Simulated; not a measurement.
## What a change does: single-point calculation on C

System: C (defect cell, 15 atoms in the cell).
Method of run 1: DFT PBEsol, scalar-relativistic, plane waves, PAW, PAW set soft_1, no spin polarisation.

The structure derives from an entry of the Crystallography Open Database. Text and figures count atoms from 1; the logs count them from 0 in places.

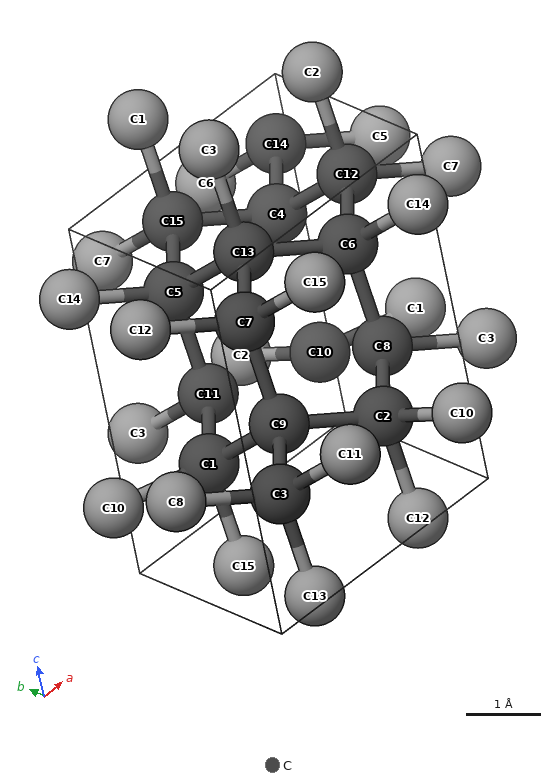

Fig. 1: The structure as given in the input (ball-and-stick view of the cell of the calculation, seen slightly off an axis; neighbours outside the cell are drawn fainter; atoms are numbered from 1 in the order of the input). Near neighbours in the crystal (not all of them lie inside the picture): C has 4 C at 1.54 to 1.59 Å; C has 3 C at 1.54 Å; C has 2 C at 1.59 Å.

## Input file, run 1
```yaml
crystal:
  lattice:
    - [0.0, 3.5537981836, -3.5537981836]
    - [-3.5537981836, 0.0, -3.5537981836]
    - [-3.5537981836, 3.5537981836, 0.0]
  atoms:
    - { symbol: C, position: [0.25, 0.75, 0.25] }
    - { symbol: C, position: [0.75, 0.25, 0.25] }
    - { symbol: C, position: [0.25, 0.25, 0.25] }
    - { symbol: C, position: [0.75, 0.75, 0.75] }
    - { symbol: C, position: [0.25, 0.75, 0.75] }
    - { symbol: C, position: [0.75, 0.25, 0.75] }
    - { symbol: C, position: [0.25, 0.25, 0.75] }
    - { symbol: C, position: [0.875, 0.375, 0.375] }
    - { symbol: C, position: [0.375, 0.375, 0.375] }
    - { symbol: C, position: [0.8839568137, 0.8839568137, 0.2633363725] }
    - { symbol: C, position: [0.375, 0.875, 0.375] }
    - { symbol: C, position: [0.875, 0.375, 0.875] }
    - { symbol: C, position: [0.375, 0.375, 0.875] }
    - { symbol: C, position: [0.875, 0.875, 0.875] }
    - { symbol: C, position: [0.375, 0.875, 0.875] }
basis:
  ecutwfc: 420
kpoints:
  mp_grid: { grid: [6, 6, 6] }
hamiltonian:
  xc: pbesol
  pseudopotentials: { kind: paw, paw: { folder: soft_1 } }
scf:
  occupations: { method: gaussian, width: 0.05 }
output:
  forces: true
  stress: true
  eigenvalues: true
```

Launched with:
```bash
dft run input.yaml --threads 4 --pin off --max-ram 8192MiB --backend cpu --events-out ev --progress --plain --runs-dir out
```

Hardware: 4 threads of Arm Neoverse N1, 98 GiB of memory available, shared host.

## Output, shortened to warnings, some set-up lines, iterations and results (run 1)
```
Warning: [file] the record states the generating functional pbe (its physics header spells it `PBE`), which answers neither for hamiltonian.xc's functional nor for the pbesol family's — results may be inconsistent (PPs are generated against a specific XC)
Basis set: ecut = 420 eV, 1807 PW (Γ), exchange–correlation on 72×72×72 points (8 copies of the dense FFT grid, shifted against one another)
Symmetry: 2 space group operations
k-points: 68 of 216 (time reversal used)
Initial density: superposition of atomic densities (chi_scale 0.1, normalization cell)
[...]
SCF iter   1: F=—  HF=-3695.078667 eV  |F-HF|=—  |Δ(HF+E_count)|=         —  Δρ=1.25e-1  dr2=1.04e1  ethr=3.10e-3  ⟨swp⟩=6.0  Hψ=12972  notcnv=0  defer=241
SCF iter   2: F=—  HF=-3692.797917 eV  |F-HF|=—  |Δ(HF+E_count)|=    2.28e0  Δρ=7.41e-2  dr2=3.93e0  ethr=3.10e-3  ⟨swp⟩=2.8  Hψ=5813  notcnv=0  defer=653
SCF iter   3: F=—  HF=-3691.340834 eV  |F-HF|=—  |Δ(HF+E_count)|=    1.46e0  Δρ=8.25e-3  dr2=3.58e-2  ethr=3.10e-3  ⟨swp⟩=2.4  Hψ=4859  notcnv=0  defer=653
SCF iter   4: F=—  HF=-3691.357240 eV  |F-HF|=—  |Δ(HF+E_count)|=   1.64e-2  Δρ=1.24e-3  dr2=2.08e-3  ethr=5.97e-5  ⟨swp⟩=3.0  Hψ=6019  notcnv=0  defer=654
SCF iter   5: F=—  HF=-3691.357192 eV  |F-HF|=—  |Δ(HF+E_count)|=   4.85e-5  Δρ=3.17e-4  dr2=1.92e-4  ethr=3.47e-6  ⟨swp⟩=3.0  Hψ=4440  notcnv=0  defer=654
SCF iter   6: F=—  HF=-3691.357137 eV  |F-HF|=—  |Δ(HF+E_count)|=   5.42e-5  Δρ=8.69e-5  dr2=1.20e-5  ethr=3.20e-7  ⟨swp⟩=2.3  Hψ=3812  notcnv=0  defer=654
SCF iter   7: F=—  HF=-3691.357136 eV  |F-HF|=—  |Δ(HF+E_count)|=   1.06e-6  Δρ=1.27e-5  dr2=1.34e-7  ethr=2.01e-8  ⟨swp⟩=2.0  Hψ=4156  notcnv=0  defer=654
SCF iter   8: F=-3691.357136 eV  HF=-3691.357136 eV  |F-HF|=4.42e-9  |Δ(HF+E_count)|=   4.53e-8  Δρ=2.85e-6  dr2=9.69e-9  ethr=1.67e-10  ⟨swp⟩=13.4  Hψ=17132  notcnv=0
SCF 1 converged in 8 iterations: F = -3691.357136 eV  dr2 = 9.69e-9
SCF converged after 8 iterations
Free energy (F): -3691.357136 eV
Harris-Foulkes:  -3691.357136 eV  (|F-HF|=4.42e-9)
Internal energy: -3691.354612 eV  (E = F + TS)
E sigma→0 (E₀):  -3691.355874 eV
Entropy (-TS):   -0.002524 eV (-0.168 meV/atom)
Fermi energy:    12.867202 eV
--- Per-component energies (eV) ---
  E_band       = 220.451929
  E_kinetic    = 1318.161150
  E_local      = -898.388689  (includes V_loc(G=0)·N_el)
  E_nonlocal   = 348.393482
  E_hartree    = 218.688583
  E_xc         = -703.939359
  E_vxc        = -871.528445  (∫ρ·V_xc dr)
  E_paw        = -1438.167722  (= ΣΔE_a)
  E_vpaw       = -113.562816  (= ΣTr[D̂ρ^β])
  E_aug_tail   = 0.000282  (compensation charges beyond the density's cutoff)
  E_ewald      = -2536.418846
  E_core_change = 0.316507  (= ΣΔE_core)
  E_smearing   = -0.002524  (= −TS)
  E_closure    = -0.000000  (closes the sum)
  Σ components = -3691.357136   (vs F -3691.357136, Δ=0.00e0)
--- Forces (eV/Å), atoms counted from 1 ---
  atom   1  C      1.95574133    -0.79676018    -0.59049015
  atom   2  C      0.79676018    -1.95574133    -0.59049015
  atom   3  C     -0.04305734     0.04305734    -0.97342120
  atom   4  C     -0.59097627     0.59097627     1.74889572
  atom   5  C      0.54873530     0.45004836    -0.64018130
  atom   6  C     -0.45004836    -0.54873530    -0.64018130
  atom   7  C     -0.05597264     0.05597264    -0.00628643
  atom   8  C      2.14658762     2.08211770     2.93485762
  atom   9  C      0.03464033    -0.03464033     0.15383117
  atom  10  C     -4.28693237     4.28693237     1.09968413
  atom  11  C     -2.08211770    -2.14658762     2.93485762
  atom  12  C     -0.32266685    -1.35309581    -1.31617222
  atom  13  C      0.02514107    -0.02514107     0.12395071
  atom  14  C      0.97107921    -0.97107921    -2.92271860
  atom  15  C      1.35309581     0.32266685    -1.31617222
  max |Σ_I F_I| component: 3.66e-5 eV/Å
--- Stress (GPa, compression-positive) ---
      -14.437718      10.001487     -10.416881
       10.001487     -14.437718      10.416881
      -10.416881      10.416881       3.469053
  P = ⅓ Tr σ = -8.4688 GPa (-84.688 kbar)
```

For run 2 the input was changed thus:
```diff
-    - { symbol: C, position: [0.8839568137, 0.8839568137, 0.2633363725] }
+    - { symbol: C, position: [0.8482284069, 0.8482284069, 0.2879181863] }
+  convergence: { dr2_threshold: 1.0e-08 }
```

Predict how the results change.

With the same functional and potentials, run 2 lies 20.9 meV per atom higher. The largest force goes from 6.162 to 4.034 eV/Å. The SCF takes 7 iterations against 8.

## Output, shortened to warnings, some set-up lines, iterations and results (run 2)
```
Warning: [file] the record states the generating functional pbe (its physics header spells it `PBE`), which answers neither for hamiltonian.xc's functional nor for the pbesol family's — results may be inconsistent (PPs are generated against a specific XC)
Warning: output.stress: scf.convergence.dr2_threshold = 1e-8 eV is looser than the 1.5e-9 eV advised for a printed stress (1e-10 eV for each atom of the cell: 15). What an SCF threshold leaves in a stress goes as its square root, and in the free energy as the threshold itself, and one threshold admits the most on a small cell: of the crystals measured, under no hybrid functional and no lock of …
Basis set: ecut = 420 eV, 1807 PW (Γ), exchange–correlation on 72×72×72 points (8 copies of the dense FFT grid, shifted against one another)
Symmetry: 2 space group operations
k-points: 68 of 216 (time reversal used)
Initial density: superposition of atomic densities (chi_scale 0.1, normalization cell)
[...]
SCF iter   1: F=—  HF=-3694.757225 eV  |F-HF|=—  |Δ(HF+E_count)|=         —  Δρ=1.24e-1  dr2=1.07e1  ethr=3.10e-3  ⟨swp⟩=5.9  Hψ=12830  notcnv=0  defer=220
SCF iter   2: F=—  HF=-3692.202970 eV  |F-HF|=—  |Δ(HF+E_count)|=    2.55e0  Δρ=6.86e-2  dr2=3.33e0  ethr=3.10e-3  ⟨swp⟩=2.3  Hψ=5802  notcnv=0  defer=644
SCF iter   3: F=—  HF=-3691.034703 eV  |F-HF|=—  |Δ(HF+E_count)|=    1.17e0  Δρ=5.93e-3  dr2=1.50e-2  ethr=3.10e-3  ⟨swp⟩=2.7  Hψ=4927  notcnv=0  defer=644
SCF iter   4: F=—  HF=-3691.042974 eV  |F-HF|=—  |Δ(HF+E_count)|=   8.27e-3  Δρ=9.05e-4  dr2=4.74e-4  ethr=2.50e-5  ⟨swp⟩=3.1  Hψ=5929  notcnv=0  defer=658
SCF iter   5: F=—  HF=-3691.043216 eV  |F-HF|=—  |Δ(HF+E_count)|=   2.43e-4  Δρ=1.10e-4  dr2=5.64e-6  ethr=7.90e-7  ⟨swp⟩=3.0  Hψ=4504  notcnv=0  defer=658
SCF iter   6: F=—  HF=-3691.043221 eV  |F-HF|=—  |Δ(HF+E_count)|=   4.51e-6  Δρ=1.62e-5  dr2=1.39e-7  ethr=9.40e-9  ⟨swp⟩=2.6  Hψ=4311  notcnv=0  defer=658
SCF iter   7: F=-3691.043221 eV  HF=-3691.043221 eV  |F-HF|=8.46e-11  |Δ(HF+E_count)|=   6.43e-8  Δρ=1.98e-6  dr2=2.94e-9  ethr=1.67e-11  ⟨swp⟩=14.2  Hψ=17510  notcnv=0
SCF 1 converged in 7 iterations: F = -3691.043221 eV  dr2 = 2.94e-9
SCF converged after 7 iterations
Free energy (F): -3691.043221 eV
Harris-Foulkes:  -3691.043221 eV  (|F-HF|=8.46e-11)
Internal energy: -3691.040972 eV  (E = F + TS)
E sigma→0 (E₀):  -3691.042096 eV
Entropy (-TS):   -0.002249 eV (-0.150 meV/atom)
Fermi energy:    12.764442 eV
--- Per-component energies (eV) ---
  E_band       = 224.632081
  E_kinetic    = 1313.639222
  E_local      = -868.497311  (includes V_loc(G=0)·N_el)
  E_nonlocal   = 347.810432
  E_hartree    = 207.466005
  E_xc         = -702.927085
  E_vxc        = -870.232520  (∫ρ·V_xc dr)
  E_paw        = -1437.706135  (= ΣΔE_a)
  E_vpaw       = -113.020495  (= ΣTr[D̂ρ^β])
  E_aug_tail   = 0.000282  (compensation charges beyond the density's cutoff)
  E_ewald      = -2551.142890
  E_core_change = 0.316507  (= ΣΔE_core)
  E_smearing   = -0.002249  (= −TS)
  E_closure    = 0.000000  (closes the sum)
  Σ components = -3691.043221   (vs F -3691.043221, Δ=0.00e0)
--- Forces (eV/Å), atoms counted from 1 ---
  atom   1  C      2.38194726    -0.21439993    -0.23188670
  atom   2  C      0.21439993    -2.38194726    -0.23188670
  atom   3  C     -0.10539563     0.10539563    -0.68621056
  atom   4  C     -0.72574943     0.72574943     2.31112224
  atom   5  C      0.31322278     0.45163927    -0.53862287
  atom   6  C     -0.45163927    -0.31322278    -0.53862287
  atom   7  C     -0.05928386     0.05928386     0.01857623
  atom   8  C      2.04855243     2.61167991     2.29195574
  atom   9  C      0.04120893    -0.04120893    -0.04456895
  atom  10  C     -2.79462032     2.79462032    -0.72724531
  atom  11  C     -2.61167991    -2.04855243     2.29195574
  atom  12  C     -0.11288256    -0.66392039    -0.59011030
  atom  13  C      0.06718129    -0.06718129     0.13417448
  atom  14  C      1.13081984    -1.13081984    -2.86850216
  atom  15  C      0.66392039     0.11288256    -0.59011030
  max |Σ_I F_I| component: 1.77e-5 eV/Å
--- Stress (GPa, compression-positive) ---
      -14.026636      14.116601     -14.260580
       14.116601     -14.026636      14.260580
      -14.260580      14.260580      -7.976648
  P = ⅓ Tr σ = -12.0100 GPa (-120.100 kbar)
```

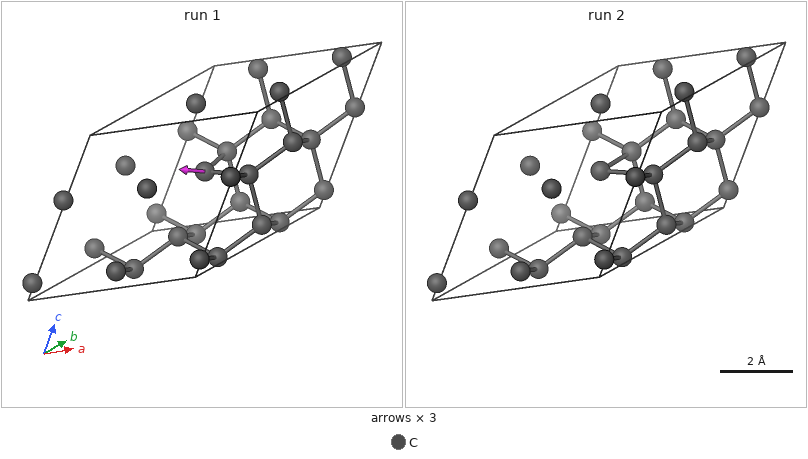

Fig. 2: The two input geometries at one scale (ball-and-stick view of the cell of the calculation (origin shifted), seen at an oblique angle). The pink arrows on the first give the shifts of the atoms relative to the cell, magnified 3 times. The largest move is that of a C atom, 0.26 Å. The cell doesn't change. Among the contacts that change: C–C 1.589 → 1.752 Å.

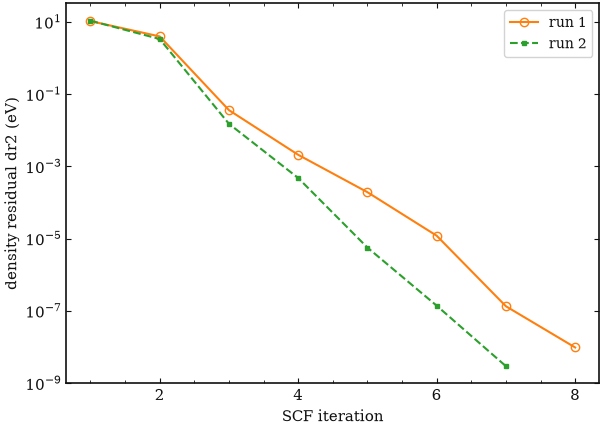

Fig. 3: Convergence of the two runs: density residual dr2 against the SCF iteration. Run 1 takes 8 iterations in all, and run 2 takes 7.

## The two runs side by side

| quantity | run 1 | run 2 |
| --- | --- | --- |
| outcome | converged | converged |
| free energy per atom (eV) | −246.0905 | −246.0695 |
| gap on the mesh (eV) | 0.00 | 0.00 |
| largest force (eV/Å) | 6.162 | 4.034 |
| SCF iterations | 8 | 7 |
| irreducible k-points | 68 | 68 |
| plane waves at Γ | 1807 | 1807 |
| wall time (shared host) | 13 s | 12 s |

For run 1: Warnings: the PAW datasets were made with another functional. For run 2: Warnings: the PAW datasets were made with another functional; the SCF threshold is looser than advised for the printed stress.
